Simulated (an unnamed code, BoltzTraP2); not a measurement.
# TiO2 (Anatase): deformation potentials from strained cells

Aim: how do the band edges of TiO2 (Anatase) move and split under small strains?

Program: the unnamed code. Level of theory: DFT PBEsol, scalar-relativistic, plane waves, PAW. Results are calculated unless marked as measured.

**Measured values to reproduce.**

“Part I: determination of a structure/property transformation mechanism responsible for changes in the point of zero change of anatase titania with decreasing particle size” (2024, pmc:11477903) reports for TiO2, anatase, by UV-VIS-NIR reflection spectroscopy (commercial powder, mean particle diameter 143 nm, hand pressed, 300 K): band gap (indirect optical gap from reflection cut-off wavelength, 143 nm …) 3.261 eV [Gap from reflection cut-off wavelength, not a Tauc fit; hand-pressed powder; same powder …].

**1. Set-up**

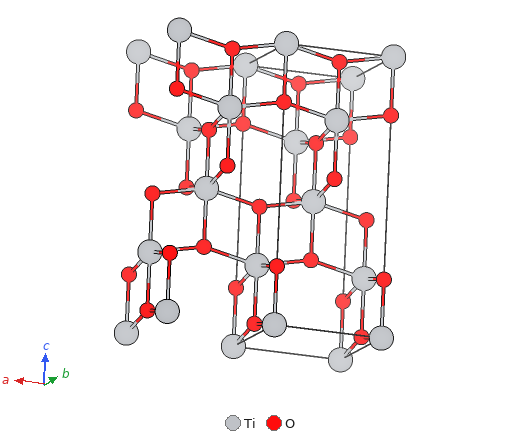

Start, viewed from a free direction; titanium light grey, oxygen red. 2×1×1 cells are drawn. This picture shows the conventional cell, with its axes. Some periodic images of atoms are drawn too.

As a file:

```cif
data_structure
_symmetry_space_group_name_H-M 'I4_1/amd:1'
_symmetry_Int_Tables_number 141
_cell_length_a 3.7842
_cell_length_b 3.7842
_cell_length_c 9.5146
_cell_angle_alpha 90.000
_cell_angle_beta 90.000
_cell_angle_gamma 90.000
_cell_volume 136.25
loop_
_atom_site_label
_atom_site_type_symbol
_atom_site_symmetry_multiplicity
_atom_site_Wyckoff_symbol
_atom_site_fract_x
_atom_site_fract_y
_atom_site_fract_z
_atom_site_occupancy
Ti1 Ti 4 a 0.00000 0.00000 0.00000 1
O1 O 8 e 0.00000 0.00000 0.20810 1
```

**2. The cell as tabulated**

The cell keeps its given size, so that the results do not carry the functional's error in volume. The ions relax in it.

The input, input.yaml:

```yaml
crystal:
  lattice:
    - [-1.8921, 1.8921, 4.7573]
    - [1.8921, -1.8921, 4.7573]
    - [1.8921, 1.8921, -4.7573]
  atoms:
    - { symbol: Ti, position: [0.0, 0.0, 0.0] }
    - { symbol: Ti, position: [0.75, 0.25, 0.5] }
    - { symbol: O, position: [0.2081, 0.2081, 0.0] }
    - { symbol: O, position: [0.9581, 0.4581, 0.5] }
    - { symbol: O, position: [0.5419, 0.0419, 0.5] }
    - { symbol: O, position: [0.7919, 0.7919, 0.0] }
kpoints:
  mp_grid: { grid: [10, 10, 10] }
hamiltonian:
  xc: pbesol
scf:
  occupations: { method: gaussian, width: 0.02 }
output:
  forces: true
  stress: true
  eigenvalues: true
  populations: true
relax:
  adjacent_minimum: "off"
  f_tol: 0.001
  max_steps: 60
```

Command:

```sh
dft run input.yaml --threads 4 --pin off --max-ram 16384MiB --backend cpu --events-out ev --progress --plain --runs-dir out
```

Numbers of over 12 decimals in the logs are rounded to 6 here.

The program printed:

```text
[...]
- { symbol: O, position: [0.208037, 0.208037, 0] }
    - { symbol: O, position: [0.958037, 0.458037, 0.500000] }
    - { symbol: O, position: [0.541963, 0.041963, 0.500000] }
    - { symbol: O, position: [0.791963, 0.791963, 0] }
--- Löwdin populations: 6 sites ---
  site symbol       q [e]
     0     Ti     10.6681
     1     Ti     10.6681
     2      O      6.6244
     3      O      6.6244
     4      O      6.6244
     5      O      6.6244
  spilling = 0.003460 (of n_electrons = 48.000000)
[key lines of the parts left out:]
SCF converged after 5 iterations
Free energy (F): -7199.731365 eV
Fermi energy:    8.243843 eV
P = ⅓ Tr σ = -1.0281 GPa (-10.281 kbar)
```

It took 8.1 s on 4 threads of Arm Neoverse V2, shared host; peak memory 0.49 GiB.

Hardly anything moved in the relaxation; the energy changed by under 0.2 meV an atom.

Numbers from this step:

```
free energy                         : -7199.7314 eV
pressure                            : -1.028 GPa
energy per atom                     : -1199.9552 eV
volume per atom                     : 11.35 Å³
VBM k                               : 0, 0, 0.4
CBM k                               : 0, 0, 0
gap on the ground-state mesh        : 2.091 eV
direct gap on the ground-state mesh : 2.421 eV
```

**3. Curvature at the band edges**

Central differences along 13 directions give the curvature at each extremum. Two step lengths are used, which the caption names.

The input, input.yaml:

```yaml
crystal:
  lattice:
    - [-1.8921, 1.8921, 4.7573]
    - [1.8921, -1.8921, 4.7573]
    - [1.8921, 1.8921, -4.7573]
  atoms:
    - { symbol: Ti, position: [0.0, 0.0, 0.0] }
    - { symbol: Ti, position: [0.75, 0.25, 0.5] }
    - { symbol: O, position: [0.2080370225, 0.2080370225, 0.0] }
    - { symbol: O, position: [0.9580370225, 0.4580370225, 0.5] }
    - { symbol: O, position: [0.5419629775, 0.0419629775, 0.5] }
    - { symbol: O, position: [0.7919629775, 0.7919629775, 0.0] }
kpoints:
  mp_grid: { grid: [10, 10, 10] }
hamiltonian:
  xc: pbesol
scf:
  occupations: { method: gaussian, width: 0.01 }
  n_extra_bands: 12
output:
  eigenvalues: true
  eigenstates:
    kpoints:
      - [0.0, 0.0, 0.0]
      - [-0.002409097, 0.002409097, 0.002409097]
      - [0.002409097, -0.002409097, 0.002409097]
      - [0.006057182, 0.006057182, -0.006057182]
      - [0.0, 0.0, 0.003406977]
      - [-0.003406977, 0.003406977, 0.0]
      - [0.002579586, 0.005986563, -0.002579586]
      - [-0.005986563, -0.002579586, 0.005986563]
      [... 151 more points cut here ...]
checkpoint:
  read: start.run
  write: ck
  compress: false
  write_wavefunctions: false
  write_every: 100000
```

The program printed:

```text
Warning: checkpoint.read: basis.xc_grid differs: saved 2, current 1 (points along each axis for each point of the dense box; where the key is left out runs that use forces, runs that use the stress, dielectric runs by a finite field, finite-displacement phonons, runs of phonons.displacement_patterns under a GGA or a meta-GGA, phonons by method: dfpt, dielectric runs by the response, runs on support functions, runs on [...]
[...]
--- Band table (eV; the first three rows and the last of 102) ---
  k-point 0: bands = [... 20 lower, 6.4522, 6.4522, 6.7334, 6.7334, 9.2892, 10.0543, 11.2068, 11.2068, ... 8 higher]
  k-point 1: bands = [... 20 lower, 6.2367, 6.2429, 6.4709, 6.8621, 9.7277, 10.1162, 10.7919, 11.0387, ... 8 higher]
  k-point 2: bands = [... 20 lower, 5.6208, 6.0646, 6.6071, 6.9542, 10.1620, 10.3693, 10.5200, 10.8463, ... 8 higher]
  k-point 101: bands = [... 20 lower, 5.9432, 5.9432, 7.0905, 7.0905, 9.6578, 9.6578, 10.9889, 10.9889, ... 8 higher]
[key lines of the parts left out:]
SCF converged after 2 iterations
Free energy (F): -7199.731464 eV
Fermi energy:    8.243745 eV
```

It took 5.6 s on 4 threads; peak memory 0.47 GiB; 22 s of CPU time.

Numbers from this step:

```yaml
free_energy: -7199.7315 eV
gap: 2.074 eV
least_direct_gap_at_the_extrema: 2.556 eV
```

Principal masses from central differences at 0.008 and 0.03 1/Å; none where several bands meet, where no mass tensor could be fitted or where the gap at the point is too small for a parabola. Band extrema:

```tsv
band	point	k1	k2	k3	valleys in the zone	degeneracy	E - E_VBM (eV)	direct gap there (eV)	m1 (m_e)	m2 (m_e)	m3 (m_e)	DOS mass of one valley (m_e)	conductivity mass (m_e)	non-parabolicity (1/eV)
conduction	Γ	0	0	0	1	1	2.074	2.556	0.392	0.392	3.81	0.836	0.559	-
valence	Γ-X 0.88	0	0	0.4378	4	1	0	3.235	0.903	1.68	2.2	1.49	1.39	-
valence	M	-0.5	-0.5	-0.5	1	2	-0.1247	2.567	-	-	-	-	-	-
```

The refined gap is 2.074 eV, 17 meV under the value on the ground-state mesh, which misses an extremum.

**4. Strained cell: uniform, +0.5 %**

Uniform scaling of the cell gives the volume potentials and the stiffness against it.

The cell differs from the one that the last finished run ended in (a 5.458 → 5.485 Å, b 5.458 → 5.485 Å, c 5.458 → 5.485 Å).

The input, input.yaml:

```yaml
crystal:
  lattice:
    - [-1.9015605, 1.9015605, 4.7810865]
    - [1.9015605, -1.9015605, 4.7810865]
    - [1.9015605, 1.9015605, -4.7810865]
  atoms:
    - { symbol: Ti, position: [0.0, 0.0, 0.0] }
    - { symbol: Ti, position: [0.75, 0.25, 0.5] }
    - { symbol: O, position: [0.2080370225, 0.2080370225, 0.0] }
    - { symbol: O, position: [0.9580370225, 0.4580370225, 0.5] }
    - { symbol: O, position: [0.5419629775, 0.0419629775, 0.5] }
    - { symbol: O, position: [0.7919629775, 0.7919629775, 0.0] }
kpoints:
  mp_grid: { grid: [8, 8, 8] }
hamiltonian:
  xc: pbesol
scf:
  occupations: { method: gaussian, width: 0.01 }
  n_extra_bands: 8
output:
  forces: true
  stress: true
  eigenvalues: true
  eigenstates:
    kpoints:
      - [0.0, 0.0, 0.0]
      - [-0.437827288, 0.437827288, 0.0]
      - [0.0, 0.0, -0.437827288]
  write_potential: true
  volumetric_format: npy
relax:
  adjacent_minimum: "off"
  f_tol: 0.002
  max_steps: 30
```

The program printed:

```text
[...]
Crystal: 6 atoms, lattice volume = 69.152 Å³
Basis set: ecut = 420 eV, 1323 PW (Γ), exchange–correlation on 80×80×80 points (8 copies of the dense FFT grid, shifted against one another)
Bands: 32, of which v1, the nominal top of the filled ones, is band 24 counted from 1 (23 counted from 0)
Symmetry: 16 space group operations
[...]
--- Relaxed structure (4 steps of the walk, 4 accepted, 0 SCFs on fresh bases) ---
  F+E_penalty+E_count = -7199.71557900 eV   max|allowed force component| = 2.339e-4 eV/Å
  atoms:
    - { symbol: Ti, position: [0, 0, 0] }
    - { symbol: Ti, position: [0.75, 0.250000, 0.5] }
    - { symbol: O, position: [0.207421, 0.207421, 0] }
    - { symbol: O, position: [0.957421, 0.457421, 0.5] }
    - { symbol: O, position: [0.542579, 0.042579, 0.5] }
    - { symbol: O, position: [0.792579, 0.792579, 0] }
[key lines of the parts left out:]
SCF converged after 4 iterations
Free energy (F): -7199.715579 eV
Fermi energy:    8.017260 eV
P = ⅓ Tr σ = -3.8609 GPa (-38.609 kbar)
```

Run time: 8.5 s. Hardware: 4 threads; peak memory 0.46 GiB.

Step by step:

```tsv
step	energy less that of the first step (eV)	largest force component (eV/Å)
1	0.0000	0.0871
2	-0.0007	0.0475
3	-0.0010	0.0003
4	-0.0010	0.0002
```

Forces are held to the 16 operations that the run works with; a distortion that breaks them can't arise in this run.

Final coordinates:

```xyz
6
Lattice="-1.9016 1.9016 4.7811 1.9016 -1.9016 4.7811 1.9016 1.9016 -4.7811" Properties=species:S:1:pos:R:3 pbc="T T T"
Ti    0.0000    0.0000    0.0000
Ti    0.0000    1.9016    2.3905
O     0.0000    0.0000    1.9834
O     0.0000    1.9016    4.3739
O     0.0000    1.9016    0.4071
O     0.0000    0.0000    7.5788
```

From the run's Fermi level; bands 1 to 24 are filled. Levels at the listed points:

```tsv
k1	k2	k3	band 22 (eV)	band 23 (eV)	band 24 (eV)	band 25 (eV)	band 26 (eV)	band 27 (eV)
0	0	0	-1.765	-1.464	-1.464	1.052	1.796	2.946
-0.4378	0.4378	0	-2.629	-1.207	-1.011	2.17	2.352	2.613
0	0	-0.4378	-2.629	-1.207	-1.011	2.17	2.352	2.613
```

The pressure is -3.86 GPa.

**5. Strained cell: uniform, -0.5 %**

The same strain reversed: the difference of the two runs gives the linear term.

The cell differs from the one that the last finished run ended in (a 5.485 → 5.431 Å, b 5.485 → 5.431 Å, c 5.485 → 5.431 Å).

Changes to input.yaml since step 4:

```diff
@@ -2,5 +2,5 @@
   lattice:
-    - [-1.9015605, 1.9015605, 4.7810865]
-    - [1.9015605, -1.9015605, 4.7810865]
-    - [1.9015605, 1.9015605, -4.7810865]
+    - [-1.8826395, 1.8826395, 4.7335135]
+    - [1.8826395, -1.8826395, 4.7335135]
+    - [1.8826395, 1.8826395, -4.7335135]
   atoms:
```

The program printed:

```text
[...]
Crystal: 6 atoms, lattice volume = 67.109 Å³
Basis set: ecut = 420 eV, 1283 PW (Γ), exchange–correlation on 80×80×80 points (8 copies of the dense FFT grid, shifted against one another)
Bands: 32, of which v1, the nominal top of the filled ones, is band 24 counted from 1 (23 counted from 0)
Symmetry: 16 space group operations
[...]
--- Relaxed structure (4 steps of the walk, 4 accepted, 0 SCFs on fresh bases) ---
  F+E_penalty+E_count = -7199.72831578 eV   max|allowed force component| = 8.068e-4 eV/Å
  atoms:
    - { symbol: Ti, position: [0, 0, 0] }
    - { symbol: Ti, position: [0.750000, 0.250000, 0.500000] }
    - { symbol: O, position: [0.208635, 0.208635, 0] }
    - { symbol: O, position: [0.958635, 0.458635, 0.5] }
    - { symbol: O, position: [0.541365, 0.041365, 0.5] }
    - { symbol: O, position: [0.791365, 0.791365, 0] }
[key lines of the parts left out:]
SCF converged after 4 iterations
Free energy (F): -7199.728316 eV
Fermi energy:    8.446517 eV
P = ⅓ Tr σ = 2.0236 GPa (20.236 kbar)
```

Run time: 7.7 s. Hardware: 4 threads; peak memory 0.46 GiB; 29 s of CPU time.

The steps of the relaxation:

```tsv
step	energy less that of the first step (eV)	largest force component (eV/Å)
1	0.0000	0.0913
2	-0.0007	0.0498
3	-0.0010	0.0008
4	-0.0010	0.0008
```

The run keeps the 16 symmetry operations that it works with, so distortions that break them were not tested.

The relaxed structure:

```xyz
6
Lattice="-1.8826 1.8826 4.7335 1.8826 -1.8826 4.7335 1.8826 1.8826 -4.7335" Properties=species:S:1:pos:R:3 pbc="T T T"
Ti    0.0000    0.0000    0.0000
Ti    0.0000    1.8826    2.3668
O     0.0000    0.0000    1.9752
O     0.0000    1.8826    4.3419
O     0.0000    1.8826    0.3916
O     0.0000    0.0000    7.4919
```

From the run's Fermi level; bands 1 to 24 are filled. Levels at the listed points:

```tsv
k1	k2	k3	band 22 (eV)	band 23 (eV)	band 24 (eV)	band 25 (eV)	band 26 (eV)	band 27 (eV)
0	0	0	-1.789	-1.53	-1.53	1.066	1.853	3.009
-0.4378	0.4378	0	-2.742	-1.213	-1.019	2.272	2.463	2.732
0	0	-0.4378	-2.742	-1.213	-1.019	2.272	2.463	2.732
```

The pressure is 2.02 GPa.

From the first step to the last the energy fell by 0.001 eV, and the largest move was 0.006 Å (O6 and 3 other atoms alike).

**6. Strained cell: along x, +0.5 %**

A stretch along x gives the potentials and stresses for that axis.

Changes to input.yaml since step 5:

```diff
@@ -2,5 +2,5 @@
   lattice:
-    - [-1.8826395, 1.8826395, 4.7335135]
-    - [1.8826395, -1.8826395, 4.7335135]
-    - [1.8826395, 1.8826395, -4.7335135]
+    - [-1.9015605, 1.8921, 4.7573]
+    - [1.9015605, -1.8921, 4.7573]
+    - [1.9015605, 1.8921, -4.7573]
   atoms:
```

The program printed:

```text
[...]
Crystal: 6 atoms, lattice volume = 68.466 Å³
Basis set: ecut = 420 eV, 1323 PW (Γ), exchange–correlation on 80×80×80 points (8 copies of the dense FFT grid, shifted against one another)
Bands: 32, of which v1, the nominal top of the filled ones, is band 24 counted from 1 (23 counted from 0)
Symmetry: 8 space group operations
[...]
F+E_penalty+E_count = -7199.72662467 eV   max|allowed force component| = 6.260e-4 eV/Å
  atoms:
    - { symbol: Ti, position: [-0.000527742, -0.000527742, 0] }
    - { symbol: Ti, position: [0.750528, 0.250528, 0.500000] }
    - { symbol: O, position: [0.208072, 0.208072, 0] }
    - { symbol: O, position: [0.958011, 0.458011, 0.500000] }
    - { symbol: O, position: [0.541928, 0.041928, 0.500000] }
    - { symbol: O, position: [0.791989, 0.791989, 0] }
[key lines of the parts left out:]
SCF converged after 4 iterations
Free energy (F): -7199.726625 eV
Fermi energy:    8.154416 eV
P = ⅓ Tr σ = -2.0730 GPa (-20.730 kbar)
```

Run time: 13 s. Hardware: 4 threads; peak memory 0.5 GiB.

The steps of the relaxation:

```tsv
step	energy less that of the first step (eV)	largest force component (eV/Å)
1	0.0000	0.1216
2	-0.0004	0.0667
3	-0.0006	0.0007
4	-0.0006	0.0006
```

The run keeps the 8 symmetry operations that it works with, so distortions that break them were not tested.

The relaxed structure:

```cif
data_structure
_symmetry_space_group_name_H-M 'P 1'
_symmetry_Int_Tables_number 1
_cell_length_a 5.4615
_cell_length_b 5.4615
_cell_length_c 5.4615
_cell_angle_alpha 139.248
_cell_angle_beta 139.460
_cell_angle_gamma 58.835
_cell_volume 68.47
loop_
_atom_site_label
_atom_site_type_symbol
_atom_site_fract_x
_atom_site_fract_y
_atom_site_fract_z
_atom_site_occupancy
Ti1 Ti 0.99947 0.99947 0.00000 1
Ti2 Ti 0.75053 0.25053 0.50000 1
O3 O 0.20807 0.20807 0.00000 1
O4 O 0.95801 0.45801 0.50000 1
O5 O 0.54193 0.04193 0.50000 1
O6 O 0.79199 0.79199 0.00000 1
```

From the run's Fermi level; bands 1 to 24 are filled. Levels at the listed points:

```tsv
k1	k2	k3	band 22 (eV)	band 23 (eV)	band 24 (eV)	band 25 (eV)	band 26 (eV)	band 27 (eV)
0	0	0	-1.748	-1.485	-1.484	1.053	1.818	2.917
-0.4378	0.4378	0	-2.666	-1.202	-1.008	2.212	2.393	2.656
0	0	-0.4378	-2.666	-1.202	-1.008	2.212	2.393	2.656
```

First to last step the energy falls by 0.001 eV; the largest move, 0.005 Å, is that of Ti1 and 1 other atom alike.

**7. Strained cell: along x, -0.5 %**

The same strain reversed: the difference of the two runs gives the linear term.

Changes to input.yaml since step 6:

```diff
@@ -2,5 +2,5 @@
   lattice:
-    - [-1.9015605, 1.8921, 4.7573]
-    - [1.9015605, -1.8921, 4.7573]
-    - [1.9015605, 1.8921, -4.7573]
+    - [-1.8826395, 1.8921, 4.7573]
+    - [1.8826395, -1.8921, 4.7573]
+    - [1.8826395, 1.8921, -4.7573]
   atoms:
```

The program printed:

```text
[...]
Crystal: 6 atoms, lattice volume = 67.785 Å³
Basis set: ecut = 420 eV, 1315 PW (Γ), exchange–correlation on 80×80×80 points (8 copies of the dense FFT grid, shifted against one another)
Bands: 32, of which v1, the nominal top of the filled ones, is band 24 counted from 1 (23 counted from 0)
Symmetry: 8 space group operations
[...]
F+E_penalty+E_count = -7199.73228684 eV   max|allowed force component| = 1.477e-3 eV/Å
  atoms:
    - { symbol: Ti, position: [0.000535964, 0.000535964, 0] }
    - { symbol: Ti, position: [0.749464, 0.249464, 0.500000] }
    - { symbol: O, position: [0.208003, 0.208003, 0] }
    - { symbol: O, position: [0.958039, 0.458039, 0.500000] }
    - { symbol: O, position: [0.541997, 0.041997, 0.5] }
    - { symbol: O, position: [0.791961, 0.791961, 0] }
[key lines of the parts left out:]
SCF converged after 4 iterations
Free energy (F): -7199.732287 eV
Fermi energy:    8.305211 eV
P = ⅓ Tr σ = 0.0682 GPa (0.682 kbar)
```

It took 13 s on 4 threads; peak memory 0.5 GiB.

The steps of the relaxation:

```tsv
step	energy less that of the first step (eV)	largest force component (eV/Å)
1	0.0000	0.1252
2	-0.0004	0.0689
3	-0.0006	0.0015
4	-0.0006	0.0015
```

The run keeps the 8 symmetry operations that it works with, so distortions that break them were not tested.

Final coordinates:

```cif
data_structure
_symmetry_space_group_name_H-M 'P 1'
_symmetry_Int_Tables_number 1
_cell_length_a 5.4549
_cell_length_b 5.4549
_cell_length_c 5.4549
_cell_angle_alpha 139.621
_cell_angle_beta 139.409
_cell_angle_gamma 58.590
_cell_volume 67.78
loop_
_atom_site_label
_atom_site_type_symbol
_atom_site_fract_x
_atom_site_fract_y
_atom_site_fract_z
_atom_site_occupancy
Ti1 Ti 0.00054 0.00054 0.00000 1
Ti2 Ti 0.74946 0.24946 0.50000 1
O3 O 0.20800 0.20800 0.00000 1
O4 O 0.95804 0.45804 0.50000 1
O5 O 0.54200 0.04200 0.50000 1
O6 O 0.79196 0.79196 0.00000 1
```

From the run's Fermi level; bands 1 to 24 are filled. Levels at the listed points:

```tsv
k1	k2	k3	band 22 (eV)	band 23 (eV)	band 24 (eV)	band 25 (eV)	band 26 (eV)	band 27 (eV)
0	0	0	-1.772	-1.509	-1.508	1.067	1.833	2.962
-0.4378	0.4378	0	-2.703	-1.218	-1.021	2.23	2.421	2.689
0	0	-0.4378	-2.703	-1.218	-1.021	2.23	2.421	2.689
```

First to last step the energy falls by 0.001 eV; the largest move, 0.005 Å, is that of Ti1 and 1 other atom alike.

**8. Strained cell: along z, +0.5 %**

A stretch along z gives the potentials and stresses for that axis.

Changes to input.yaml since step 7:

```diff
@@ -2,5 +2,5 @@
   lattice:
-    - [-1.8826395, 1.8921, 4.7573]
-    - [1.8826395, -1.8921, 4.7573]
-    - [1.8826395, 1.8921, -4.7573]
+    - [-1.8921, 1.8921, 4.7810865]
+    - [1.8921, -1.8921, 4.7810865]
+    - [1.8921, 1.8921, -4.7810865]
   atoms:
```

The program printed:

```text
[...]
Crystal: 6 atoms, lattice volume = 68.466 Å³
Basis set: ecut = 420 eV, 1315 PW (Γ), exchange–correlation on 80×80×80 points (8 copies of the dense FFT grid, shifted against one another)
Bands: 32, of which v1, the nominal top of the filled ones, is band 24 counted from 1 (23 counted from 0)
Symmetry: 16 space group operations
[...]
--- Relaxed structure (4 steps of the walk, 4 accepted, 0 SCFs on fresh bases) ---
  F+E_penalty+E_count = -7199.72963062 eV   max|allowed force component| = 2.483e-4 eV/Å
  atoms:
    - { symbol: Ti, position: [0, 0, 0] }
    - { symbol: Ti, position: [0.750000, 0.25, 0.500000] }
    - { symbol: O, position: [0.207414, 0.207414, 0] }
    - { symbol: O, position: [0.957414, 0.457414, 0.500000] }
    - { symbol: O, position: [0.542586, 0.042586, 0.500000] }
    - { symbol: O, position: [0.792586, 0.792586, 0] }
[key lines of the parts left out:]
SCF converged after 4 iterations
Free energy (F): -7199.729631 eV
Fermi energy:    8.166482 eV
P = ⅓ Tr σ = -1.8205 GPa (-18.205 kbar)
```

It took 8.6 s on 4 threads; peak memory 0.46 GiB.

(Part 1 of 2 ends here.)

[Launcher and loader lines and one remark on files are left out of these logs.]

[Logs are printed without paths, hosts, clocks, repeated set-up lines and the standing remarks that a program may print on its own settings, such as how far it seeks lower states.]

[Hosts, paths, dates, database ids (printed as entryN), source tags and the programs' standing remarks are cut or masked in the printed files.]
